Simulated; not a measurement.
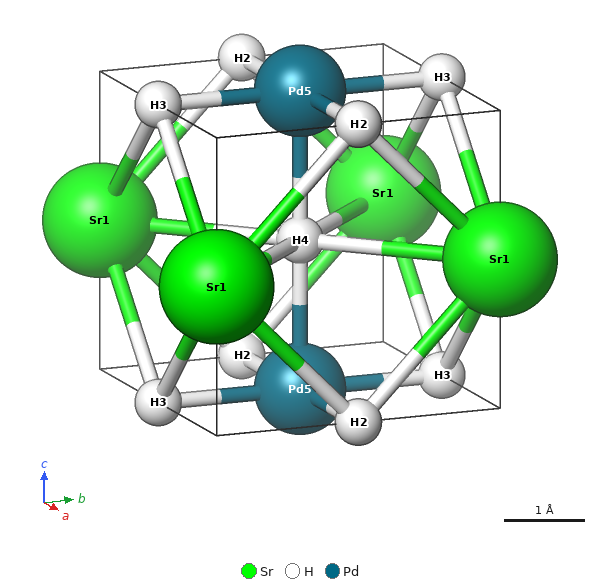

The structure as given in the input (ball-and-stick view of the cell of the calculation, seen slightly off an axis; atoms are numbered from 1 in the order of the input). An atom can appear more than once, as a periodic image.

**Band-structure calculation, with input and output: SrPdH3**

SrPdH3 (Pm-3m, 5 atoms in the cell), computed with DFT r2SCAN, scalar-relativistic, plane waves, PAW, no spin polarisation.

The structure was made by a generator, so it may or may not be a known phase. Figures and captions count atoms from 1; the log counts them from 0 in places.

### Input
```yaml
crystal:
  lattice:
    - [3.8463779741, 0.0, 0.0]
    - [0.0, 3.8463779741, 0.0]
    - [0.0, 0.0, 3.845465914]
  atoms:
    - { symbol: Sr, position: [0.0, 0.0, 0.5] }
    - { symbol: H, position: [0.0, 0.5, 0.0] }
    - { symbol: H, position: [0.5, 0.0, 0.0] }
    - { symbol: H, position: [0.5, 0.5, 0.5] }
    - { symbol: Pd, position: [0.5, 0.5, 0.0] }
basis:
  ecutwfc: 500
kpoints:
  mp_grid: { grid: [10, 10, 10] }
  band_path:
    path:
      - [[0.0, 0.0, 0.0], [0.0, 0.50003952, 0.0], [0.50003952, 0.50003952, 0.0], [0.0, 0.0, 0.0], [0.50003952, 0.50003952, 0.49992095], [0.0, 0.50003952, 0.0]]
      - [[0.50003952, 0.50003952, 0.49992095], [0.50003952, 0.50003952, 0.0]]
    npoints: 14
hamiltonian:
  xc: r2scan
scf:
  occupations: { method: gaussian, width: 0.1 }
  n_extra_bands: 12
output:
  forces: true
  stress: true
  eigenvalues: true
  populations: true
  dos: { projected: true, de: 0.02, nscf_kmesh: { grid: [12, 12, 12] } }
  bader: true
  write_density: true
  write_potential: true
  elf: true
  volumetric_format: npy
```

Launched with:
```bash
dft run input.yaml --threads 1 --pin off --max-ram 2560MiB --backend cpu --events-out ev --progress --plain --runs-dir out
```

### What the program printed
```
scf.n_extra_bands = 12 over 16 filled bands (N_el = 31.0): the run solves 28 bands
Engine: dft, x86_64-unknown-linux-gnu
Pseudopotentials: kind: paw
Pseudopotential: Sr, paw, valence charge 10, recommended cutoff 500 eV (meta_gga), Sr.paw
Pseudopotential: H, paw, valence charge 1, recommended cutoff 500 eV (meta_gga), H.paw
Pseudopotential: Pd, paw, valence charge 18, recommended cutoff 500 eV (meta_gga), Pd.paw
Functional definition: r2SCAN
  parameter k0 = 0.174
  parameter k1 = 0.065
  parameter a1 = 4.9479
  exchange = r2scan_x(k0 = k0, k1 = k1, a1 = a1)
  correlation = r2scan_c
Crystal: 5 atoms, lattice volume = 56.892 Å³
Basis set: ecut = 500 eV, 1419 PW (Γ), exchange–correlation on 120×120×120 points (64 copies of the dense FFT grid, shifted against one another)
Bands: 28, of which v1, the nominal top of the filled ones, is band 16 counted from 1 (15 counted from 0)
Symmetry: 16 space group operations
Space group: P4/mmm (ITA 123), of the structure as read, at distance tolerance 3.8e-5 Å
k-points: 126 of 1000
Non-local potential: Sr, projectors of the file, l = 0: 3, l = 1: 2, l = 2: 2
Non-local potential: H, projectors of the file, l = 0: 2, l = 1: 1
Non-local potential: Pd, projectors of the file, l = 0: 2, l = 1: 2, l = 2: 2, l = 3: 1
PAW form: soft (Blöchl's): semilocal exchange-correlation on the pseudo side does not see the compensation charge
PAW frozen core: Sr, regenerated for the run's functional (the file was generated under x = pbe(κ = 0.804, μ = 0.2195149727645171), c = pbe(β = 0.06672455060314922))
PAW frozen core: Pd, regenerated for the run's functional (the file was generated under x = pbe(κ = 0.804, μ = 0.2195149727645171), c = pbe(β = 0.06672455060314922))
PAW one-centre angular grid: Sr, 302 points (default); XC on 160 Gauss nodes
PAW one-centre angular grid: H, 302 points (default); XC on 160 Gauss nodes
PAW one-centre angular grid: Pd, 590 points (default); XC on 160 Gauss nodes
Initial density: superposition of atomic densities (neutral atoms: chi_scale 0, normalization atom), corrected by the library's trained network
Initial wavefunctions: pseudopotential atomic-orbital guess
Functional: x = r2scan, c = r2scan; τ floored in thin density (d = 2e-4 eV/Å³)
SCF iter   1: F=—  HF=-10591.551541 eV  |F-HF|=—  |Δ(HF+E_count)|=         —  Δρ=8.20e-3  dr2=2.25e-2  dr2_τ=1.56e-2  ethr=1.77e-3  ⟨swp⟩=6.6  Hψ=19704  notcnv=0  defer=217
preconditioner: auto → Resta (q_TF=auto, 2.466 Å⁻¹)  ε∞=2.9  [insulator: Δε(μ)=0.185 eV  Ē_g=16.168 eV  σ=0.100 eV  W_gap=0.70  n_scr=18 (ndim 8)  ℏωp=22.6 eV  f_vac=0.000  D(μ)=0.55/eV (n_scr^D=0)  ε∞_Penn≈2.9]
SCF iter   2: F=—  HF=-10591.608249 eV  |F-HF|=—  |Δ(HF+E_count)|=   5.67e-2  Δρ=4.77e-3  dr2=5.50e-3  dr2_τ=6.50e-4  ethr=7.26e-5  ⟨swp⟩=2.0  Hψ=6586  notcnv=0  defer=567
SCF iter   3: F=—  HF=-10591.607867 eV  |F-HF|=—  |Δ(HF+E_count)|=   3.82e-4  Δρ=1.95e-3  dr2=2.01e-3  dr2_τ=1.96e-4  ethr=1.77e-5  ⟨swp⟩=2.0  Hψ=4782  notcnv=0  defer=567
SCF iter   4: F=—  HF=-10591.607633 eV  |F-HF|=—  |Δ(HF+E_count)|=   2.34e-4  Δρ=3.59e-4  dr2=7.03e-5  dr2_τ=3.51e-6  ethr=6.49e-6  ⟨swp⟩=1.5  Hψ=3254  notcnv=0  defer=567
SCF iter   5: F=—  HF=-10591.607638 eV  |F-HF|=—  |Δ(HF+E_count)|=   5.47e-6  Δρ=1.16e-4  dr2=8.45e-6  dr2_τ=4.80e-7  ethr=2.27e-7  ⟨swp⟩=2.0  Hψ=3900  notcnv=0  defer=567
SCF iter   6: F=—  HF=-10591.607638 eV  |F-HF|=—  |Δ(HF+E_count)|=   7.03e-7  Δρ=2.33e-5  dr2=2.91e-7  dr2_τ=1.11e-8  ethr=2.73e-8  ⟨swp⟩=2.4  Hψ=3785  notcnv=0  defer=567
SCF iter   7: F=-10591.607638 eV  HF=-10591.607638 eV  |F-HF|=2.45e-9  |Δ(HF+E_count)|=   4.00e-9  Δρ=3.60e-6  dr2=6.07e-9  dr2_τ=3.32e-10  ethr=3.23e-10  ⟨swp⟩=16.1  Hψ=25575  notcnv=0
SCF 1 converged in 7 iterations: F = -10591.607638 eV  dr2 = 6.07e-9
  greatest PAW one-centre occupation: 1.003 electrons in one spin orbital (limit 2), on the Pd atom at site 4 (counted from 0), in its partial waves of l = 0
```

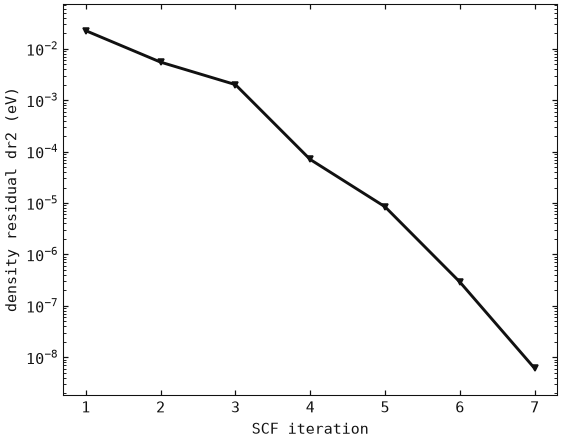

Convergence of the self-consistent field: density residual dr2 against the SCF iteration. The residual falls at every step.

```
NSCF: frozen V_eff on 86 k-points
NSCF: frozen V_eff on 196 k-points
SCF converged after 7 iterations
Free energy (F): -10591.607638 eV
Harris-Foulkes:  -10591.607638 eV  (|F-HF|=2.45e-9)
Internal energy: -10591.604834 eV  (E = F + TS)
E sigma→0 (E₀):  -10591.606236 eV
Entropy (-TS):   -0.002803 eV (-0.561 meV/atom)
Fermi energy:    11.369366 eV
--- Per-component energies (eV) ---
  E_band       = -390.381845
  E_kinetic    = 801.740735
  E_local      = -3345.959219  (includes V_loc(G=0)·N_el)
  E_nonlocal   = 421.950258
  E_hartree    = 1272.426414
  E_xc         = -352.442061
  E_vxc        = -450.841103  (∫ρ·V_xc dr)
  E_paw        = -6488.948681  (= ΣΔE_a)
  E_vpaw       = -390.923802  (= ΣTr[D̂ρ^β])
  E_aug_tail   = -0.000999  (compensation charges beyond the density's cutoff)
  E_vtau       = 28.795459  (kinetic-family band-sum trace: ∫τ·v_τ [+ j·A + Jᵃ·Aᵃ] dr)
  E_ewald      = -2899.773158
  E_core_change = -0.598123  (= ΣΔE_core)
  E_smearing   = -0.002803  (= −TS)
  E_closure    = 0.000000  (closes the sum)
  Σ components = -10591.607638   (vs F -10591.607638, Δ=0.00e0)
--- Forces (eV/Å), atoms counted from 1 ---
  atom   1  Sr     0.00000000    -0.00000000     0.00000000
  atom   2  H      0.00000000     0.00000000     0.00000000
  atom   3  H      0.00000000     0.00000000     0.00000000
  atom   4  H     -0.00000000     0.00000000     0.00000000
  atom   5  Pd     0.00000000     0.00000000     0.00000000
  max |Σ_I F_I| component: 2.08e-29 eV/Å
--- Stress (GPa, compression-positive) ---
       -1.447856       0.000000       0.000000
        0.000000      -1.447856       0.000000
        0.000000       0.000000      -1.434952
  P = ⅓ Tr σ = -1.4436 GPa (-14.436 kbar)
--- Band table (eV; the first three rows and the last of 126) ---
  k-point 0: bands = ["-76.1869", "-41.0902", "-41.0899", "-41.0899", "-25.8228", "-7.1304", "-7.1304", "-7.1302", "2.1515", "4.3304", "4.3314", "7.9892", "7.9894", "7.9894", "12.8252", "12.8268", "16.0537", "16.0537", "16.0581", "17.0168", "17.0184", "17.4456", "17.4465", "17.4465", "20.3315", "22.6026", "22.6026", "22.6050"]
  k-point 1: bands = ["-76.1869", "-41.0908", "-41.0898", "-41.0898", "-25.8207", "-7.1699", "-7.1278", "-7.1278", "2.2793", "4.3553", "4.4051", "7.9709", "7.9709", "7.9965", "12.4591", "12.8303", "15.5850", "15.5850", "15.7470", "16.6615", "17.3654", "17.4223", "17.9779", "17.9779", "20.7778", "22.9071", "22.9071", "23.1621"]
  k-point 2: bands = ["-76.1869", "-41.0926", "-41.0898", "-41.0898", "-25.8152", "-7.2715", "-7.1211", "-7.1211", "2.6370", "4.4195", "4.6104", "7.9233", "7.9233", "8.0157", "11.4243", "12.8459", "14.8667", "14.8667", "15.8652", "15.9076", "17.3613", "17.4353", "18.9220", "18.9220", "21.9272", "23.6994", "23.6994", "24.4954"]
  k-point 125: bands = ["-76.1864", "-41.0963", "-41.0959", "-41.0959", "-25.7621", "-7.3706", "-7.3701", "-7.3701", "6.0249", "6.0249", "6.0252", "7.4802", "7.4802", "7.4808", "8.0825", "8.0826", "12.2441", "17.3427", "17.3427", "17.3430", "18.5852", "18.5876", "18.5876", "18.6314", "18.6331", "20.7630", "29.1969", "29.1969"]
--- Löwdin populations: 5 sites ---
  site symbol       q [e]
     0     Sr      8.4436
     1      H      1.5559
     2      H      1.5559
     3      H      1.5559
     4     Pd     17.4104
  spilling = 0.015426 (of n_electrons = 31.000000)
--- Bader charges: 5 sites ---
  site symbol  charge [e]  shift [e]
     0     Sr      1.4726     0.0000
     1      H     -0.3870     0.0016
     2      H     -0.3870     0.0016
     3      H     -0.3868     0.0016
     4     Pd     -0.3118     0.0048
  estimated error of the sums over rays = 1.0e-3 e
```

### File bader_charges.tsv
```
# site	symbol	x_ang	y_ang	z_ang	partial_charge_e	electrons	volume_ang3	relative_density_drop	shared_charge_e	partial_wave_shift_e
# quadrature_error_electrons = 1.0e-3
0	Sr	0.0000	0.0000	1.9227	1.47257	36.52743	17.58	-	1.47257	0.00000
1	H	0.0000	1.9232	0.0000	-0.38702	1.38702	6.57	-	-0.38702	0.00158
2	H	1.9232	0.0000	0.0000	-0.38701	1.38701	6.57	-	-0.38701	0.00158
3	H	1.9232	1.9232	1.9227	-0.38677	1.38677	6.57	-	-0.38677	0.00159
4	Pd	1.9232	1.9232	0.0000	-0.31177	46.31177	19.60	-	-0.31177	0.00476
```

### File populations.tsv
```
# site	symbol	l	j	q
# orbitals = lowdin
# n_electrons = 31.000000
# spilling = 0.015426
0	Sr	0_4S	-	1.976147
0	Sr	0_5S	-	0.471781
0	Sr	1_4P	-	5.995718
1	H	0_1S	-	1.555921
2	H	0_1S	-	1.555921
3	H	0_1S	-	1.555867
4	Pd	0_4S	-	1.997584
4	Pd	1_4P	-	5.997447
4	Pd	2_4D	-	9.415412
```

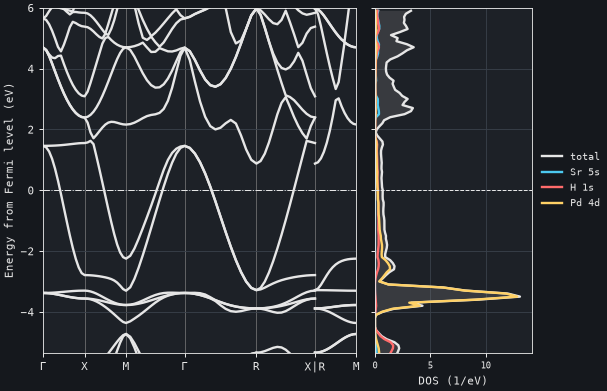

Band structure along Γ–X–M–Γ–R–X|R–M and density of states (projected on Löwdin-orthogonalised atomic shells), with energies from the Fermi level. Bands cross the Fermi level: a metal at this level of theory.

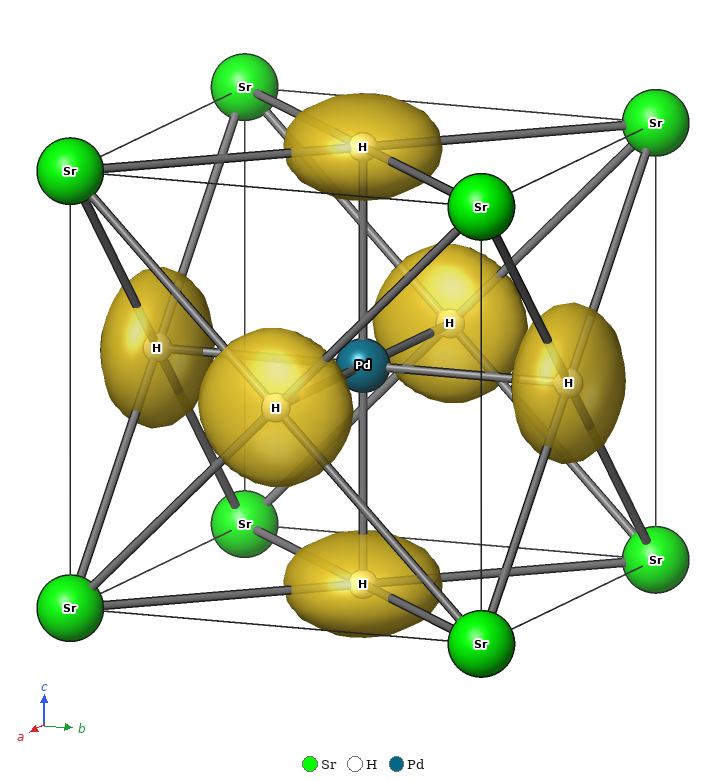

Isosurface of the electron localisation function at 0.85 (yellow), seen slightly off an axis. Only the valence region is drawn (cores and ρ < 0.01 e/Å³ removed). Sticks mark near contacts. The outline is the cell set on symmetry axes. Along the contacts the grid gives the following. Pd–H (1.92 Å): the ELF climbs to about 1 towards the hydrogen, as it does in any bond to H. Sr–H (2.72 Å): the ELF climbs to about 1 towards the hydrogen. The fields are those of the smooth PAW valence density.

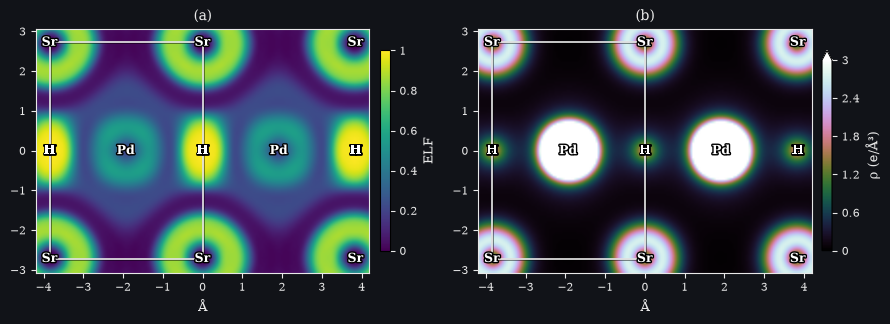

(a) electron localisation function; (b) valence pseudo-density on the (101̄) plane of the conventional cell. The section cuts through Sr, H and Pd sites. Pd–H (1.92 Å): ρ is about 0.83 e/Å³ halfway, with its minimum of 0.47 e/Å³ about 1.3 Å from Pd; the ELF climbs to about 1 towards the hydrogen. Sr–H (2.72 Å): ρ at the midpoint is about 0.12 e/Å³, with its minimum of 0.1 e/Å³ about 1.5 Å from Sr; the ELF climbs to about 1 towards the hydrogen. Away from the nuclei the density in this plane falls to 0.03 e/Å³ at its lowest. The strong features right at Sr and Pd lie inside the PAW spheres (semicore, d or f shells) and say nothing about bonding.

### Key numbers

```json
{"quantity": "outcome", "value": "converged"}
{"quantity": "space group (tolerance 0.01 Å)", "value": "Pm-3m (221)"}
{"quantity": "electrons treated", "value": "31"}
{"quantity": "free energy", "value": "−10591.6076 eV"}
{"quantity": "Fermi energy", "value": "11.369 eV"}
{"quantity": "gap on the k-point mesh", "value": "none (metallic)"}
{"quantity": "pressure", "value": "−1.44 GPa"}
{"quantity": "largest force (length of the vector)", "value": "under 0.001 eV/Å"}
{"quantity": "hardware", "value": "1 thread of Intel Xeon @ 2.70GHz, 189 GiB of memory available, shared host"}
{"quantity": "wall time", "value": "75 s"}
{"quantity": "peak memory", "value": "0.62 GiB"}
```
